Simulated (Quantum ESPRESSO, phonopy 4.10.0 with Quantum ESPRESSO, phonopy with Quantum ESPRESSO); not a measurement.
# TbP (Fm-3m): two roads to the force constants, part 4 of 4

Wanted: force constants of TbP (Fm-3m) by two methods.

Quantum ESPRESSO 7.5; DFT PBEsol, scalar-relativistic, plane waves, PseudoDojo norm-conserving, 4f in core pseudopotentials.

So far. Step 9 (Modes with the sum rule): The rule moves no optical mode by more than 0.2 cm⁻¹. Step 13 (A changed mass): The top of the path falls from 312 to 221 cm⁻¹, a ratio of 0.71; a mode of that atom alone would give 0.71. The relaxed cell has a = 5.607 Å (conventional setting).

## 16. Force constants by phonopy (continued)

No LO-TO term; unit eigenvectors of the mass-weighted matrix. The modes at Γ (shares of kinetic energy by element, %):

| mode | frequency (cm⁻¹) | symmetry | Tb % | P % |
| --- | --- | --- | --- | --- |
| 1 | 0.0 | T1u | 84 | 16 |
| 2 | 0.0 | T1u | 84 | 16 |
| 3 | 0.0 | T1u | 84 | 16 |
| 4 | 239.8 | T1u | 16 | 84 |
| 5 | 239.8 | T1u | 16 | 84 |
| 6 | 239.8 | T1u | 16 | 84 |

Frequencies (cm⁻¹) at each irreducible wavevector; negative means imaginary. Frequencies by wavevector:

```
q (fractions)  star  mode 1  mode 2  mode 3  mode 4  mode 5  mode 6
        0 0 0     1       0       0       0   239.8   239.8   239.8
     -0.5 0 0     4   107.9   107.9   165.9   261.2   261.2   312.4
  -0.5 -0.5 0     3   93.09   93.09   118.5   244.8   244.8   281.5
```

Phonopy, no LO-TO term. The phonon branches at the labelled points (cm⁻¹):

```csv
point,branch 1,branch 2,branch 3,branch 4,branch 5,branch 6
Γ,0,0,0,240,240,240
X,93,93,118,245,245,282
U,100,118,124,248,267,283
jump to K,100,118,124,248,267,283
Γ,0,0,0,240,240,240
L,108,108,166,261,261,312
W,114,114,118,250,275,275
X,93,93,118,245,245,282
```

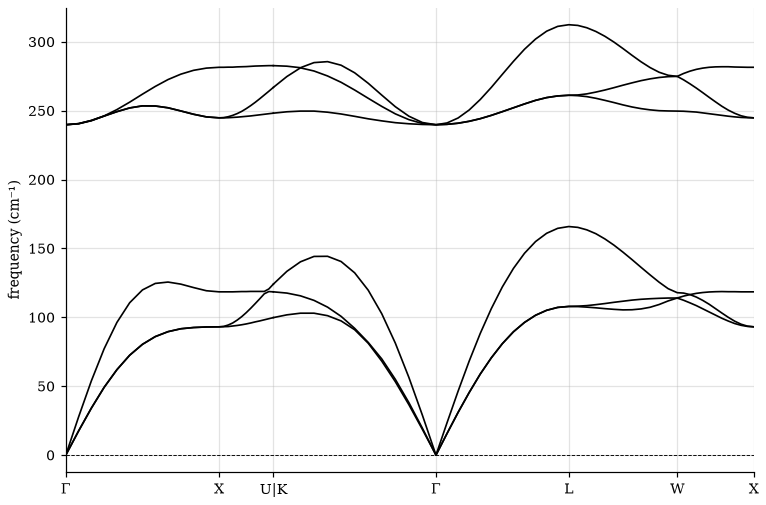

Phonon branches along the path.

The phonon density of states has structure finer than the step of the table below, so its rows give means over 25 cm⁻¹, whole bins alone (the curve runs from -10 to 331 cm⁻¹). Peaks (cm⁻¹: height): P 251.8: 0.113, 281.8: 0.0566; Tb 103.7: 0.0982.

Phonopy on the run's constants, 17x17x17 mesh, Gaussian sigma 2.4 cm-1. The phonon density of states by wavenumber; means over each step; values in 1/cm⁻¹/cell:

| wavenumber (cm⁻¹) | P | Tb |
| --- | --- | --- |
| 25 | 7.8e-5 | 4.4e-4 |
| 50 | 3.3e-4 | 0.00220 |
| 75 | 8.7e-4 | 0.00881 |
| 100 | 0.00232 | 0.0601 |
| 125 | 9.2e-4 | 0.0273 |
| 150 | 2.8e-4 | 0.0159 |
| 175 | 3.3e-6 | 5.4e-4 |
| 200 | 0 | 0 |
| 225 | 1.1e-4 | 1.6e-5 |
| 250 | 0.0584 | 0.00297 |
| 275 | 0.0435 | 0.00163 |
| 300 | 0.0131 | 1.7e-4 |

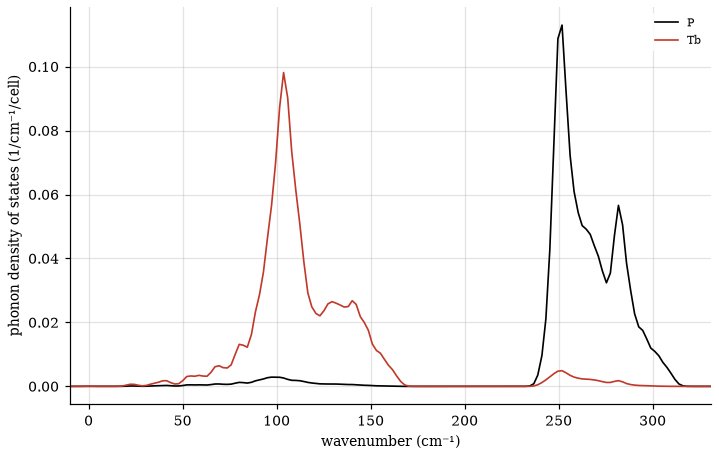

Phonon density of states, plotted against wavenumber.

Harmonic thermodynamic functions per atom, summed over the density of states scaled to three modes an atom; melting is ignored. Thermodynamic functions:

| T (K) | F_vib (meV/atom) | S (J/mol-atom/K) | C_V (J/mol-atom/K) |
| --- | --- | --- | --- |
| 0 | 34.95 | 0 | 0 |
| 50 | 34.59 | 2.657 | 6.206 |
| 100 | 31.43 | 9.653 | 14.3 |
| 200 | 14.61 | 22.16 | 21.09 |
| 300 | -13.28 | 31.16 | 23.08 |
| 400 | -49.22 | 37.92 | 23.86 |
| 500 | -91.4 | 43.29 | 24.24 |
| 600 | -138.6 | 47.73 | 24.45 |
| 700 | -190.1 | 51.51 | 24.58 |
| 800 | -245.2 | 54.8 | 24.67 |
| 900 | -303.6 | 57.71 | 24.72 |
| 1000 | -364.8 | 60.32 | 24.77 |

The path and the densities of states were interpolated afterwards from the same force constants.

## 17. Side by side: QE ph.x and QE displaced cells

Numbers from this step:

* root-mean-square difference: 0.19 cm⁻¹
* largest difference: 0.24 cm⁻¹
* root-mean-square difference on the path: 0.2 cm⁻¹
* largest difference on the path: 0.3 cm⁻¹

The 12 of 15 modes that differ most. Frequencies side by side:

| q (reciprocal lattice) | mode | QE ph.x (cm⁻¹) | QE displaced cells (cm⁻¹) |
| --- | --- | --- | --- |
| 0 0 0 | 4 | 239.6 | 239.8 |
| 0 0 0 | 5 | 239.6 | 239.8 |
| 0 0 0 | 6 | 239.6 | 239.8 |
| 0 0 -0.5 | 1 | 107.8 | 107.9 |
| 0 0 -0.5 | 4 | 260.9 | 261.2 |
| 0 0 -0.5 | 5 | 260.9 | 261.2 |
| 0 0 -0.5 | 6 | 312.3 | 312.4 |
| 0 -0.5 -0.5 | 1 | 92.96 | 93.09 |
| 0 -0.5 -0.5 | 2 | 92.96 | 93.09 |
| 0 -0.5 -0.5 | 4 | 244.6 | 244.8 |
| 0 -0.5 -0.5 | 5 | 244.6 | 244.8 |
| 0 -0.5 -0.5 | 6 | 281.3 | 281.5 |

The two runs side by side. Further quantities:

| quantity | QE ph.x | QE displaced cells |
| --- | --- | --- |
| CPU time (s, shared host) | 820 | 2100 |

The interpolated bands of the two lie on top of each other.

At the solved wavevectors the largest difference (acoustic modes at Γ apart) is 0.08 % of the highest mode.

## 18. Results

```yaml
space_group_after_relaxation: Fm-3m
volume_per_atom: 22.0 Å³
highest_optical_zone_centre_mode_no_lo_to_term: 239.8 cm⁻¹
q_mesh: 2×2×2
lowest_mode_on_the_q_mesh_acoustic_ones_at_the_zone_centre_apart: 93.0 cm⁻¹
zero_point_energy_per_atom: 34.8 meV
heat_capacity_at_300_k: 23.1 J/(mol atoms K)
vibrational_entropy_at_300_k: 31.3 J/(mol atoms K)
imaginary_modes_on_the_q_mesh: none
```

QE ph.x and QE displaced cells agree to 0.24 cm⁻¹ (0.08 % of the highest mode compared) on all solved modes but the acoustic ones at Γ, without the LO-TO term. TbP (Fm-3m) is dynamically stable on the 2×2×2 mesh; its spectrum reaches 312 cm⁻¹. At the PBEsol level the optical modes of TbP (Fm-3m) at the zone centre lie at 240 cm⁻¹. QE ph.x took 2.6 times less CPU time on a shared host, ground state included. These are harmonic frequencies at zero temperature: anharmonic shifts and linewidths and thermal expansion are left out. Spin-orbit coupling is left out, which can matter for the heavy elements here. In a metal the frequencies hang on the k mesh and the smearing, most of all near Kohn anomalies. The 4f electrons are frozen in the core as for a trivalent ion, in files made for PBE, so their moments and any magnetic order are left out. The relaxation ran at 42 Ry, under the 50 Ry recommended for these files; the stress of so short a basis can leave the cell about one per cent too small. The q mesh stands for a supercell only 7.9 Å across, so branches between the solved wavevectors are rough.

Simulated data, not a measurement (program: phonopy 4.10.0 with Quantum ESPRESSO).

Wall times in the study that this comes from, which may hold more runs than are used here (PBEsol, TbP, cutoff 42 Ry), on shared hosts:

| program | run | atoms | k-mesh | q-mesh | supercell | hardware | runs | wall time |
| --- | --- | --- | --- | --- | --- | --- | --- | --- |
| Quantum ESPRESSO's pw.x | SCF | 2 | 6×6×6 | – | – | 4 MPI ranks of Arm Neoverse V1 | 1 | 1.9 s |
| Quantum ESPRESSO's pw.x | cell relaxation | 2 | 10×10×10 | – | – | 4 MPI ranks of Arm Neoverse V1 | 1 | 17 s |
| Quantum ESPRESSO's pw.x | SCF | 2 | 10×10×10 | – | – | 4 MPI ranks of Arm Neoverse V1 | 1 | 5.2 s |
| Quantum ESPRESSO's ph.x | phonons by linear response | 2 | 10×10×10 | 2×2×2 | – | 4 MPI ranks of Arm Neoverse V1 | 1 | 3.3 min |
| Quantum ESPRESSO's q2r.x | real-space force constants | 2 | 10×10×10 | 2×2×2 | – | 1 thread of Arm Neoverse V1 | 1 | 0.46 s |
| Quantum ESPRESSO's matdyn.x | phonon dispersion | 2 | 10×10×10 | 2×2×2 | – | 1 thread of Arm Neoverse V1 | 3 | 0.46 s each |
| Quantum ESPRESSO's matdyn.x | phonon density of states | 2 | 10×10×10 | 2×2×2 | – | 1 thread of Arm Neoverse V1 | 1 | 2.5 s |
| Quantum ESPRESSO's dynmat.x | zone-centre modes, IR and Raman | 2 | 10×10×10 | – | – | 1 thread of Arm Neoverse V1 | 2 | 0.45 to 0.46 s each |
| Quantum ESPRESSO's pw.x | SCF | 16 in the unit cell | 5×5×5 | – | 2×2×2 | 1 thread of Arm Neoverse V1 | 2 | 17 to 18 min each |

Each time is that of one step. Some steps read the files of earlier runs, which need not all be listed here.

[Host names and launcher messages were left out of these logs when they were recorded.]

[Logs are printed without paths, hosts, clocks, repeated set-up lines and the standing remarks that a program may print on its own settings, such as how far it seeks lower states.]

[Hosts, paths, dates, database ids (printed as entryN), source tags and the programs' standing remarks are cut or masked in the printed files.]
